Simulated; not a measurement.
**Geometry relaxation of ZnS (part 1 of 2)**

- system: ZnS (P1, 4 atoms in the cell)
- method: DFT r2SCAN, scalar-relativistic, plane waves, PAW, no spin polarisation

The structure derives from an entry of the Crystallography Open Database. It belongs to a series of runs on one base structure; here: all atoms moved at random, sigma 0.25 A a component; relaxed back. Figures and captions count atoms from 1; the log counts them from 0 in places.

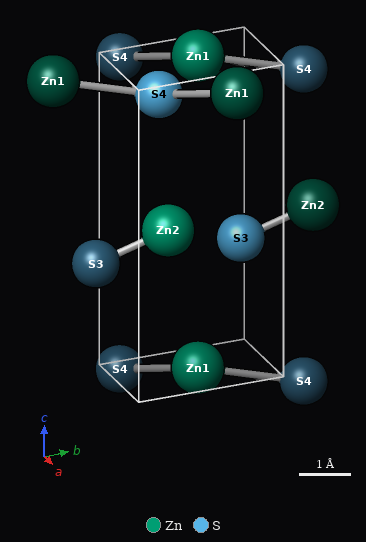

**Figure 1.** The starting structure (ball-and-stick view of the cell of the calculation, seen slightly off an axis; neighbours outside the cell are drawn fainter; atoms are numbered from 1 in the order of the input).

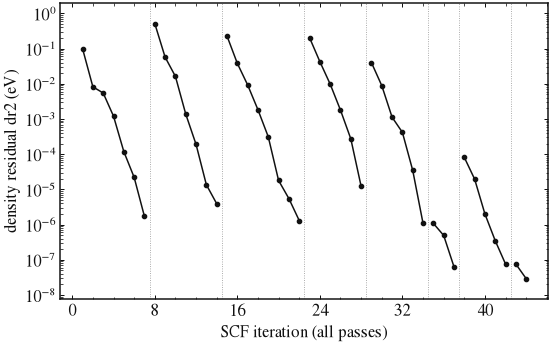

**Figure 2.** Convergence of the self-consistent field: density residual dr2 against the SCF iteration. Dotted lines part the SCF passes that the log prints in full.

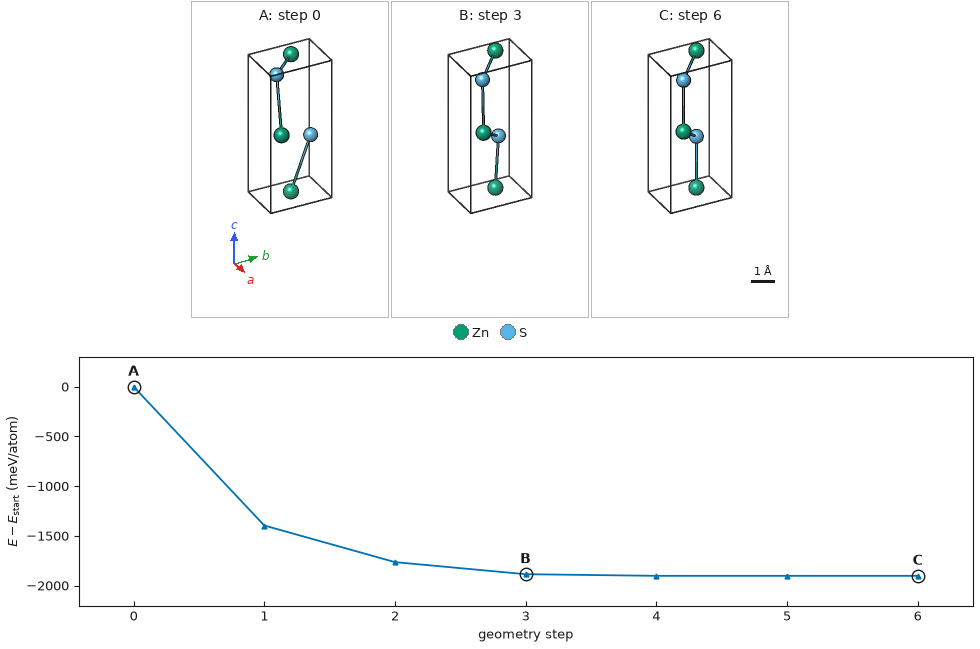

**Figure 3.** Frames of the relaxation (ball-and-stick view of the cell of the calculation, seen slightly off an axis) above the curves, on which the letters mark them (the first geometry is step 0 here and step 1 in the log).

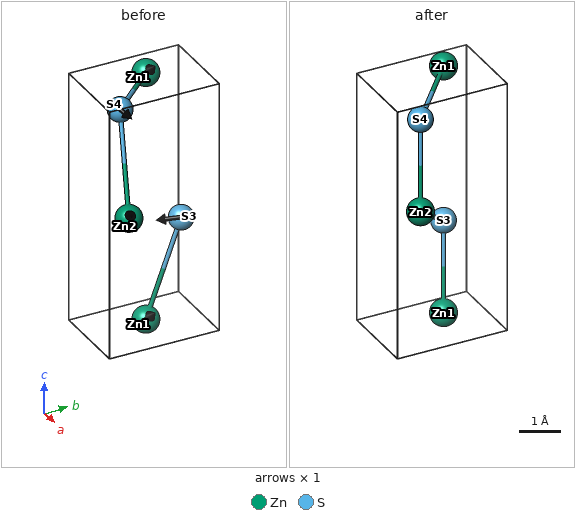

**Figure 4.** Before (left) and after (right) the relaxation, at one scale (ball-and-stick view of the cell of the calculation, seen slightly off an axis). The black arrows give the displacements, at true length. Over 6 geometry steps the energy falls by 1902 meV per atom. The largest force component goes from 29 to 0.00057 eV/Å. S3 moves most: 0.64 Å. By element the largest moves are S 0.64 Å, Zn 0.44 Å. The cell stays as it was. Among the contacts that change: Zn2–S3 1.560 → 2.334 Å, Zn1–S3 2.829 → 2.337 Å, Zn2–S4 2.675 → 2.337 Å, Zn1–S4 2.128 → 2.334 Å. Among the angles that change: S3–Zn1–S4 83.0° → 109.7°, Zn1–S3–Zn2 84.8° → 109.7°, Zn1–S4–Zn2 87.3° → 109.7°. The space group (tolerance 0.01 Å) goes from P1 (No. 1) to P6_3mc (No. 186). (Atoms are counted from 1 in the order of the input.)

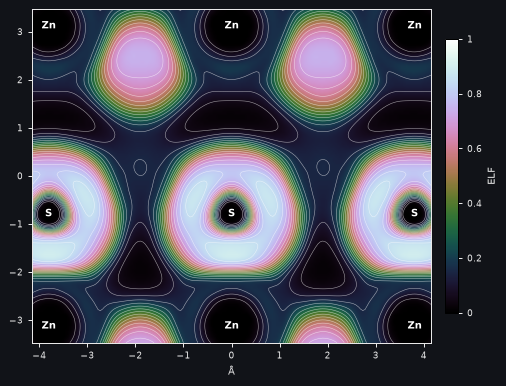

**Figure 5.** ELF on the (100) plane of the conventional cell. The section cuts through Zn and S sites. Zn–S (2.34 Å): the ELF is about 0.60 at the midpoint. In a PAW calculation such maps are meaningful between the atoms, not at the nuclei.

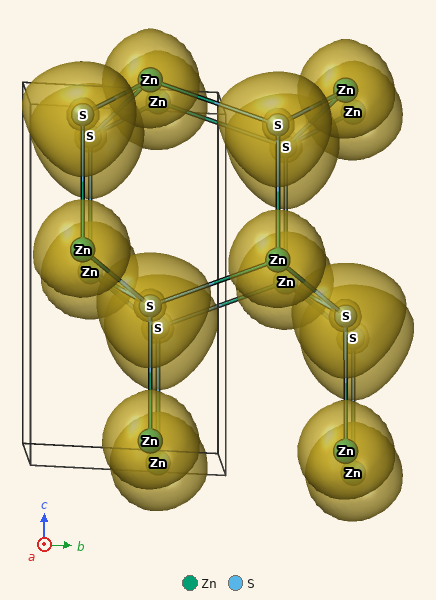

**Figure 6.** Isosurface of the valence charge density (pseudo) at 0.6 e/Å³ (yellow), seen at an oblique angle. Sticks mark near contacts. The outline is the cell set on symmetry axes. At this value the density breaks into separate islands; it holds about 70 % of the electrons treated as valence. It is pinched off along the Zn–S (2.33 Å) contacts. On the grid the lowest density along these lines, outside the cores, is 0.48 e/Å³ (Zn–S, 2.33 Å).

The input and output of the run follow.

### Input file
```yaml
crystal:
  lattice:
    - [3.806721744, 0.0, 0.0]
    - [-1.903360872, 3.2967177354, 0.0]
    - [0.0, 0.0, 6.2457351616]
  atoms:
    - { symbol: Zn, position: [0.2212265973, 0.6204777952, -0.033599916] }
    - { symbol: Zn, position: [0.7324587068, 0.2762074157, 0.4958207538] }
    - { symbol: S, position: [0.4790940474, 0.8461113184, 0.3944165555] }
    - { symbol: S, position: [0.5672206485, 0.2572034707, 0.9133626067] }
basis:
  ecutwfc: 500
kpoints:
  mp_grid: { grid: [6, 6, 4] }
hamiltonian:
  xc: r2scan
scf:
  occupations: { method: gaussian, width: 0.05 }
output:
  forces: true
  stress: true
  eigenvalues: true
  write_density: true
  write_potential: true
  elf: true
  volumetric_format: npy
relax:
  adjacent_minimum: "off"
  f_tol: 0.01
  max_steps: 80
```

Launch command:
```bash
dft run input.yaml --threads 1 --pin off --max-ram 2560MiB --backend cpu --events-out ev --progress --plain --runs-dir out
```

### Log
```
Warning: output.stress: scf.convergence.dr2_threshold = 1e-7 eV (the SCF's general default) is looser than the 4e-10 eV advised for a printed stress (1e-10 eV for each atom of the cell: 4). What an SCF threshold leaves in a stress goes as its square root, and in the free energy as the threshold itself, and one threshold admits the most on a small cell: of the crystals measured, under no hybrid functional and no lock of the moments, on runs that ended without the residual-converged pass, on stresses that held no estimate of that error, the worst erred by over 100 MPa in a component at 1e-7 eV an atom and by under 5 at 1e-10. Every solve of this run answers to scf.convergence.dr2_threshold, and the tensor of one is reported: a single SCF on the reported geometry and on this run's grids (its basis.xc_grid and basis.ecutrho_ratio typed), with scf.convergence.dr2_threshold at 4e-10 eV or tighter, prints it and tightens no other solve. Else set scf.convergence.dr2_threshold to 4e-10 eV or tighter. The threshold is an SCF's pass mark: one that does not reach it within its budget of iterations ends unconverged, or closes short of it on a stop that the run arms, and scf.convergence.dr2_threshold's page says what that costs each kind of run
Engine: dft, aarch64-unknown-linux-gnu
Pseudopotentials: kind: paw
Pseudopotential: Zn, paw, valence charge 12, recommended cutoff 500 eV (meta_gga), Zn.paw
Pseudopotential: S, paw, valence charge 6, recommended cutoff 500 eV (meta_gga), S.paw
Functional definition: r2SCAN
  parameter k0 = 0.174
  parameter k1 = 0.065
  parameter a1 = 4.9479
  exchange = r2scan_x(k0 = k0, k1 = k1, a1 = a1)
  correlation = r2scan_c
Crystal: 4 atoms, lattice volume = 78.382 Å³
Basis set: ecut = 500 eV, 1973 PW (Γ), exchange–correlation on 120×120×192 points (64 copies of the dense FFT grid, shifted against one another)
Bands: 22, of which v1, the nominal top of the filled ones, is band 18 counted from 1 (17 counted from 0)
Symmetry: 1 space group operations
Space group: P1 (ITA 1), of the structure as read, at distance tolerance 4.3e-5 Å
k-points: 76 of 144 (time reversal used)
Non-local potential: Zn, projectors of the file, l = 0: 2, l = 1: 2, l = 2: 3, l = 3: 1
Non-local potential: S, projectors of the file, l = 0: 2, l = 1: 2, l = 2: 2
PAW form: soft (Blöchl's): semilocal exchange-correlation on the pseudo side does not see the compensation charge
PAW frozen core: Zn, regenerated for the run's functional (the file was generated under x = pbe(κ = 0.804, μ = 0.2195149727645171), c = pbe(β = 0.06672455060314922))
PAW frozen core: S, regenerated for the run's functional (the file was generated under x = pbe(κ = 0.804, μ = 0.2195149727645171), c = pbe(β = 0.06672455060314922))
PAW one-centre angular grid: Zn, 590 points (default); XC on 261 of its mesh's 2673 points in the sphere
PAW one-centre angular grid: S, 302 points (default); XC on 160 Gauss nodes
Initial density: superposition of atomic densities (neutral atoms: chi_scale 0, normalization atom), corrected by the library's trained network
Initial wavefunctions: pseudopotential atomic-orbital guess
Functional: x = r2scan, c = r2scan; τ floored in thin density (d = 2e-4 eV/Å³)
SCF iter   1: F=—  HF=-8459.271548 eV  |F-HF|=—  |Δ(HF+E_count)|=         —  Δρ=1.46e-2  dr2=9.99e-2  dr2_τ=8.95e-2  ethr=1.77e-3  ⟨swp⟩=6.0  Hψ=9168  notcnv=0
preconditioner: auto → Resta (q_TF=auto, 2.396 Å⁻¹)  ε∞=5.6  [insulator: Δε(μ)=1.869 eV  Ē_g=11.774 eV  σ=0.050 eV  W_gap=1.00  n_scr=22 (ndim 8)  ℏωp=25.2 eV  f_vac=0.032  D(μ)=0.00/eV (n_scr^D=0)  ε∞_Penn≈5.6]
SCF iter   2: F=—  HF=-8459.284842 eV  |F-HF|=—  |Δ(HF+E_count)|=   1.33e-2  Δρ=2.92e-3  dr2=8.24e-3  dr2_τ=5.00e-4  ethr=2.77e-4  ⟨swp⟩=2.3  Hψ=3985  notcnv=0
SCF iter   3: F=—  HF=-8459.281506 eV  |F-HF|=—  |Δ(HF+E_count)|=   3.34e-3  Δρ=3.22e-3  dr2=5.50e-3  dr2_τ=4.89e-5  ethr=2.29e-5  ⟨swp⟩=2.0  Hψ=3192  notcnv=0
SCF iter   4: F=—  HF=-8459.280703 eV  |F-HF|=—  |Δ(HF+E_count)|=   8.03e-4  Δρ=1.27e-3  dr2=1.21e-3  dr2_τ=1.14e-5  ethr=1.53e-5  ⟨swp⟩=1.0  Hψ=1672  notcnv=0
SCF iter   5: F=—  HF=-8459.280609 eV  |F-HF|=—  |Δ(HF+E_count)|=   9.31e-5  Δρ=3.73e-4  dr2=1.19e-4  dr2_τ=1.05e-6  ethr=3.35e-6  ⟨swp⟩=2.0  Hψ=2488  notcnv=0
SCF iter   6: F=—  HF=-8459.280599 eV  |F-HF|=—  |Δ(HF+E_count)|=   1.04e-5  Δρ=1.35e-4  dr2=2.21e-5  dr2_τ=4.04e-7  ethr=3.29e-7  ⟨swp⟩=2.0  Hψ=3040  notcnv=0
SCF iter   7: F=-8459.280593 eV  HF=-8459.280593 eV  |F-HF|=1.18e-7  |Δ(HF+E_count)|=   6.15e-6  Δρ=3.56e-5  dr2=1.71e-6  dr2_τ=3.62e-8  ethr=6.94e-9  ⟨swp⟩=9.1  Hψ=15586  notcnv=0
SCF 1 converged in 7 iterations: F = -8459.280593 eV  dr2 = 1.71e-6
  greatest PAW one-centre occupation: 0.987 electrons in one spin orbital (limit 2), on the Zn atom at site 1 (counted from 0), in its partial waves of l = 2
relax step   1: F+E_penalty+E_count = -8459.28059302 eV  Δ(F+E_penalty+E_count) = +0.000e0 eV  max|allowed force component| = 2.896e1 eV/Å  Δτ_max = 0.0000 Å  (7 SCF iters, dr2 threshold 2.50e-6 eV, accepted)
Initial density: handed on by an earlier stage of this run
Initial wavefunctions: those handed on with the density
iter 1 solved again at ethr=1.43e-3 eV; its pass at ethr=3.10e-3 eV (dr2=5.14e-1 eV) is discarded
SCF iter   1: F=—  HF=-8464.824733 eV  |F-HF|=—  |Δ(HF+E_count)|=         —  Δρ=2.51e-2  dr2=5.17e-1  dr2_τ=4.88e-1  ethr=1.43e-3  ⟨swp⟩=1.0  Hψ=10075  notcnv=0
preconditioner: auto → Resta (q_TF=auto, 2.396 Å⁻¹)  ε∞=5.9  [insulator: Δε(μ)=1.958 eV  Ē_g=11.419 eV  σ=0.050 eV  W_gap=1.00  n_scr=22 (ndim 8)  ℏωp=25.2 eV  f_vac=0.030  D(μ)=0.00/eV (n_scr^D=0)  ε∞_Penn≈5.9]
SCF iter   2: F=—  HF=-8464.883435 eV  |F-HF|=—  |Δ(HF+E_count)|=   5.87e-2  Δρ=8.49e-3  dr2=5.76e-2  dr2_τ=2.29e-3  ethr=1.43e-3  ⟨swp⟩=2.5  Hψ=3284  notcnv=0
SCF iter   3: F=—  HF=-8464.868175 eV  |F-HF|=—  |Δ(HF+E_count)|=   1.53e-2  Δρ=5.24e-3  dr2=1.63e-2  dr2_τ=1.69e-4  ethr=1.60e-4  ⟨swp⟩=2.0  Hψ=3842  notcnv=0
SCF iter   4: F=—  HF=-8464.862557 eV  |F-HF|=—  |Δ(HF+E_count)|=   5.62e-3  Δρ=1.47e-3  dr2=1.39e-3  dr2_τ=1.74e-5  ethr=4.53e-5  ⟨swp⟩=2.0  Hψ=3214  notcnv=0
SCF iter   5: F=—  HF=-8464.863626 eV  |F-HF|=—  |Δ(HF+E_count)|=   1.07e-3  Δρ=5.19e-4  dr2=1.91e-4  dr2_τ=1.06e-5  ethr=3.87e-6  ⟨swp⟩=2.0  Hψ=3156  notcnv=0
SCF iter   6: F=—  HF=-8464.863617 eV  |F-HF|=—  |Δ(HF+E_count)|=   9.70e-6  Δρ=1.11e-4  dr2=1.36e-5  dr2_τ=2.15e-7  ethr=2.78e-7  ⟨swp⟩=10.8  Hψ=16243  notcnv=0
SCF iter   7: F=-8464.863618 eV  HF=-8464.863623 eV  |F-HF|=5.24e-6  |Δ(HF+E_count)|=   6.43e-6  Δρ=8.06e-5  dr2=3.95e-6  dr2_τ=4.71e-8  ethr=3.77e-8  ⟨swp⟩=12.1  Hψ=17139  notcnv=0
SCF 2 converged in 7 iterations: F = -8464.863618 eV  dr2 = 3.95e-6
  greatest PAW one-centre occupation: 0.986 electrons in one spin orbital (limit 2), on the Zn atom at site 1 (counted from 0), in its partial waves of l = 2
relax step   2: F+E_penalty+E_count = -8464.86361787 eV  Δ(F+E_penalty+E_count) = -5.583e0 eV  max|allowed force component| = 8.438e0 eV/Å  Δτ_max = 0.1939 Å  (7 SCF iters, dr2 threshold 1.00e-4 eV, accepted)
iter 1 solved again at ethr=6.30e-4 eV; its pass at ethr=3.10e-3 eV (dr2=2.27e-1 eV) is discarded
SCF iter   1: F=—  HF=-8466.136327 eV  |F-HF|=—  |Δ(HF+E_count)|=         —  Δρ=1.80e-2  dr2=2.29e-1  dr2_τ=4.48e-1  ethr=6.30e-4  ⟨swp⟩=1.0  Hψ=9369  notcnv=0
preconditioner: auto → Resta (q_TF=auto, 2.396 Å⁻¹)  ε∞=6.0  [insulator: Δε(μ)=2.400 eV  Ē_g=11.310 eV  σ=0.050 eV  W_gap=1.00  n_scr=22 (ndim 8)  ℏωp=25.2 eV  f_vac=0.036  D(μ)=0.00/eV (n_scr^D=0)  ε∞_Penn≈6.0]
SCF iter   2: F=—  HF=-8466.340375 eV  |F-HF|=—  |Δ(HF+E_count)|=   2.04e-1  Δρ=7.93e-3  dr2=3.83e-2  dr2_τ=1.21e-3  ethr=6.30e-4  ⟨swp⟩=3.0  Hψ=3547  notcnv=0
SCF iter   3: F=—  HF=-8466.338375 eV  |F-HF|=—  |Δ(HF+E_count)|=   2.00e-3  Δρ=3.86e-3  dr2=9.33e-3  dr2_τ=1.21e-4  ethr=1.06e-4  ⟨swp⟩=2.0  Hψ=3800  notcnv=0
SCF iter   4: F=—  HF=-8466.336684 eV  |F-HF|=—  |Δ(HF+E_count)|=   1.69e-3  Δρ=1.38e-3  dr2=1.84e-3  dr2_τ=2.46e-5  ethr=2.59e-5  ⟨swp⟩=2.0  Hψ=3189  notcnv=0
SCF iter   5: F=—  HF=-8466.336863 eV  |F-HF|=—  |Δ(HF+E_count)|=   1.79e-4  Δρ=4.78e-4  dr2=3.13e-4  dr2_τ=3.97e-6  ethr=5.11e-6  ⟨swp⟩=2.0  Hψ=2855  notcnv=0
SCF iter   6: F=—  HF=-8466.336855 eV  |F-HF|=—  |Δ(HF+E_count)|=   8.07e-6  Δρ=1.12e-4  dr2=1.80e-5  dr2_τ=2.59e-7  ethr=2.78e-7  ⟨swp⟩=10.9  Hψ=16814  notcnv=0
SCF iter   7: F=—  HF=-8466.336862 eV  |F-HF|=—  |Δ(HF+E_count)|=   6.97e-6  Δρ=1.02e-4  dr2=5.50e-6  dr2_τ=4.21e-8  ethr=5.01e-8  ⟨swp⟩=12.1  Hψ=17388  notcnv=0
SCF iter   8: F=-8466.336857 eV  HF=-8466.336860 eV  |F-HF|=2.03e-6  |Δ(HF+E_count)|=   2.25e-6  Δρ=4.75e-5  dr2=1.31e-6  dr2_τ=2.04e-8  ethr=1.53e-8  ⟨swp⟩=11.9  Hψ=16986  notcnv=0
SCF 3 converged in 8 iterations: F = -8466.336857 eV  dr2 = 1.31e-6
  greatest PAW one-centre occupation: 0.985 electrons in one spin orbital (limit 2), on the Zn atom at site 1 (counted from 0), in its partial waves of l = 2
relax step   3: F+E_penalty+E_count = -8466.33685748 eV  Δ(F+E_penalty+E_count) = -1.473e0 eV  max|allowed force component| = 2.713e0 eV/Å  Δτ_max = 0.1941 Å  (8 SCF iters, dr2 threshold 1.00e-4 eV, accepted)
iter 1 solved again at ethr=5.62e-4 eV; its pass at ethr=3.10e-3 eV (dr2=2.02e-1 eV) is discarded
```

The r2SCAN relaxation behind this (4 atoms in its input) took 5.3 min (wall time) on one thread of Arm Neoverse V1, with a peak memory of 0.61 GiB. The host was shared, so the time is rough. The program was a development build.
